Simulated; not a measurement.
# PH₂+ (triplet): trial inputs and their diagnosis at distance P1–H2 = 2.304 Å

4 inputs are run for PH₂+ (triplet) as typed; the log has to tell whether the result can be used and what must change.

Computed with an electronic-structure code, Gaussian basis. Level: the settings change from run to run.

20 further runs of the same task are left out: 16 that didn't finish, 4 set aside as unsound or not needed.

### Step 1. What is computed

The geometry derives from a PBE0/def2-TZVP stationary point (not a proven minimum). One bond is set to the value named and the two fragments are kept rigid.

3 atoms, charge 1, spin multiplicity 3.

Atoms are counted from 1 here; the program's logs count them from 0.

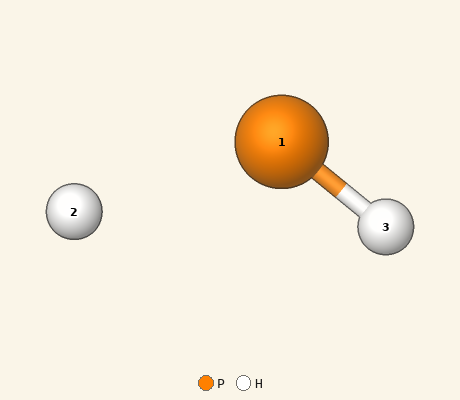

The geometry (phosphorus orange, hydrogen white); atoms are numbered from 1 in the order of the file.

### Step 2. Attempt 1

Contents of in.yaml:

```yaml
crystal:
  periodic: [false, false, false]
  atoms:
    - {symbol: P, position_ang: [0.000000, -0.054923, 0.023753]}
    - {symbol: H, position_ang: [0.000000, 1.058439, -1.993384]}
    - {symbol: H, position_ang: [0.000000, 0.629342, 1.263471]}
basis:
  gaussian: {orbitals: STO-3G}
total_charge: 1
magnetization: {spin_polarized: false, initial_magnetization: 2}
correlation: {active_space: {window: {electrons: 4, orbitals: 4}, places: [1, 2]}}
scf: {lower_state_search: full}
```

Command:

```sh
$ dft run in.yaml --threads 1 --pin off --events-out ev --progress --plain --max-ram 2393MiB
```

What it wrote:

```text
Error: invalid value for `correlation.active_space`: name one of window, places and ras
```

It took 0.03 s on 1 thread of Arm Neoverse V2, shared host.

What is wrong: The run was refused. The active space is defined twice. To mend it, keep one definition.

### Step 3. Attempt 2

Contents of in.yaml:

```yaml
crystal:
  periodic: [false, false, false]
  atoms:
    - {symbol: P, position_ang: [0.000000, -0.054923, 0.023753]}
    - {symbol: H, position_ang: [0.000000, 1.058439, -1.993384]}
    - {symbol: H, position_ang: [0.000000, 0.629342, 1.263471]}
basis:
  gaussian: {orbitals: cc-pVDZ}
total_charge: 1
magnetization: {spin_polarized: false, initial_magnetization: 2}
correlation: {method: fic_mrcisd_q, electrons: all, active_space: {window: {electrons: 4, orbitals: 4}, states: [{multiplicity: 3, irrep: Sigma, weights: [1]}]}}
```

The command is unchanged.

What it wrote:

```text
Functional definition: HF
  name "HF"
  cite "Fock, Z. Phys. 61, 126 (1930) doi:10.1007/BF01340294"
  parent pbe
  exchange = exact_x
  correlation = 0
the irreps are read with x along [0.000, 1.000, 0.000], y along [0.000, 0.000, 1.000] and z along [1.000, 0.000, 0.000] of the geometry given
491 factors; integrals over basis functions are off by at most 1.4e-7 eV
mean field evaluation 1: about -9289.6884 eV, gradient 8.2e0 eV
mean field evaluation 2: about -9289.6893 eV, gradient 8.2e0 eV
mean field evaluation 4: about -9290.5488 eV, gradient 1.2e0 eV
mean field evaluation 8: about -9290.4425 eV, gradient 8.9e-1 eV
mean field evaluation 16: about -9290.8711 eV, gradient 1.7e-6 eV
mean field evaluation 32: about -9290.0033 eV, gradient 1.5e-6 eV
mean field evaluation 64: about -9290.0033 eV, gradient 6.8e-5 eV
mean field -9290.87112421 eV, -341.4332162362 hartree, gradient 1.6e-6 eV, S^2 2.000000; 7 other end points of the search recorded, 0 dependent functions left out
reference -9290.87112421 eV, -341.4332162362 hartree; 9, 7 occupied and 19, 21 virtual orbitals, 491 factors
Error: the irrep Sigma is not accepted for these orbitals, which take A', A'', or 1 to 2
```

Run time: 0.27 s. Hardware: 1 thread of Arm Neoverse V2, shared host.

What is wrong: The run stopped with an error. The symmetry label isn't in the molecule's group. To mend it, name an irrep that the log lists.

### Step 4. Attempt 3

Contents of in.yaml:

```yaml
crystal:
  periodic: [false, false, false]
  atoms:
    - {symbol: P, position_ang: [0.000000, -0.054923, 0.023753]}
    - {symbol: H, position_ang: [0.000000, 1.058439, -1.993384]}
    - {symbol: H, position_ang: [0.000000, 0.629342, 1.263471]}
basis:
  gaussian: {orbitals: cc-pVDZ}
total_charge: 1
magnetization: {spin_polarized: false, initial_magnetization: 2}
hamiltonian: {xc: pbe}
correlation: {method: sc_nevpt2, electrons: outside_noble_gas, active_space: {window: {electrons: 4, orbitals: 4}}}
```

Launched as before.

What it wrote:

```text
Error: invalid value for `correlation.active_space`: it starts from restricted Hartree–Fock orbitals; set hamiltonian.xc: hf without magnetization.spin_polarized
```

Wall time 0.03 s (1 thread of Arm Neoverse V2, shared host).

What is wrong: The run was refused. An active space is asked on a functional's orbitals. Fix: start from Hartree-Fock.

### Step 5. Attempt 4

Contents of in.yaml:

```yaml
crystal:
  periodic: [false, false, false]
  atoms:
    - {symbol: P, position_ang: [0.000000, -0.029065, 0.012570]}
    - {symbol: H, position_ang: [0.000000, 0.560126, -1.054899]}
    - {symbol: H, position_ang: [0.000000, 0.333048, 0.668629]}
basis:
  gaussian: {orbitals: cc-pVDZ}
total_charge: 1
magnetization: {spin_polarized: true, initial_magnetization: 2}
hamiltonian: {xc: {name: r2SCAN}}
correlation: {method: ccsd, electrons: valence}
output: {forces: true}
```

The command is unchanged.

What it wrote:

```text
Functional definition: r2SCAN
  name "r2SCAN"
  cite "Furness, Kaplan, Ning, Perdew & Sun, J. Phys. Chem. Lett. 11, 8208 (2020) doi:10.1021/acs.jpclett.0c02405"
  cite "Furness, Kaplan, Ning, Perdew & Sun, J. Phys. Chem. Lett. 11, 9248 (2020) doi:10.1021/acs.jpclett.0c03077"
  parent r2scan
  parameter k0 = 0.174
  parameter k1 = 0.065
  parameter a1 = 4.9479
  exchange = r2scan_x(k0 = k0, k1 = k1, a1 = a1)
  correlation = r2scan_c
277 factors; integrals over basis functions are off by at most 1.1e-3 eV
mean field evaluation 1: about -9288.5847 eV, gradient 1.7e1 eV
mean field evaluation 2: about -9288.5811 eV, gradient 1.7e1 eV
mean field evaluation 4: about -9290.2401 eV, gradient 8.8e-1 eV
mean field evaluation 8: about -9290.2460 eV, gradient 8.4e-3 eV
mean field evaluation 16: about -9290.2460 eV, gradient 7.4e-6 eV
mean field -9290.24596952 eV, -341.4102422248 hartree, gradient 7.4e-6 eV, S^2 2.006054; 0 other end points of the search recorded, 0 dependent functions left out
5 core orbitals not correlated: weight in the atoms' cores, before any rotation towards them, 1.000 or more for the frozen orbitals, at most 0.000 for the correlated occupied ones
reference -9274.85681589 eV, -340.8447012601 hartree; 4, 2 occupied and 19, 21 virtual orbitals, 277 factors
second order -2.19518168 eV of doubles, -0.05494888 eV of singles
cycle   1  -2.65242800 eV  change   -4.0e-1 eV  update   3.6e-2
cycle   2  -2.76695875 eV  change   -1.1e-1 eV  update   1.1e-2
cycle   3  -2.77072776 eV  change   -3.8e-3 eV  update   3.0e-3
cycle   4  -2.77100803 eV  change   -2.8e-4 eV  update   8.1e-4
cycle   5  -2.77092830 eV  change    8.0e-5 eV  update   2.5e-4
cycle   6  -2.77097820 eV  change   -5.0e-5 eV  update   8.6e-5
cycle   7  -2.77099662 eV  change   -1.8e-5 eV  update   2.9e-5
cycle   8  -2.77098474 eV  change    1.2e-5 eV  update   9.9e-6
cycle   9  -2.77098647 eV  change   -1.7e-6 eV  update   3.5e-6
the calculation of the forces begins
Total energy: -9277.62780236 eV, -340.9465331347 hartree
Atom 0 at     0.000000    -0.029065     0.012570 Å, force    -0.000000   -50.144614   -78.943803 eV/Å
Atom 1 at     0.000000     0.560126    -1.054899 Å, force    -0.000000     3.344482    -6.398946 eV/Å
Atom 2 at     0.000000     0.333048     0.668629 Å, force     0.000000    46.800133    85.342750 eV/Å
Dipole moment:     0.000000     0.021836    -0.051757 e Å
```

It took 2 s on 1 thread of Arm Neoverse V2, shared host.

**Diagnosis.** The run converged, which proves nothing about the input. The coordinates are scaled by the bohr-ångström factor. The shortest distance is 0.75 Å, against 1.42 Å in the geometry of step 1. Its energy belongs to another geometry. Cure: restore the coordinates in ångström.

### Step 6. Summary

```tsv
attempt	level	ended	cause	time
1	CASSCF(4,4)/STO-3G	refused	the active space is defined twice	0.03 s
2	MRCISD+Q(4,4)/cc-pVDZ	stopped by an error	the symmetry label isn't in the molecule's group	0.27 s
3	NEVPT2(4,4)/cc-pVDZ	refused	an active space is asked on a functional's orbitals	0.03 s
4	CCSD/cc-pVDZ	converged	the coordinates are scaled by the bohr-ångström factor	2 s
```

2 refused, 1 stopped by an error, 1 converged. The input that converges on a wrong geometry or spin is the dangerous one: no error points at it, so geometry and ⟨S²⟩ have to be checked.
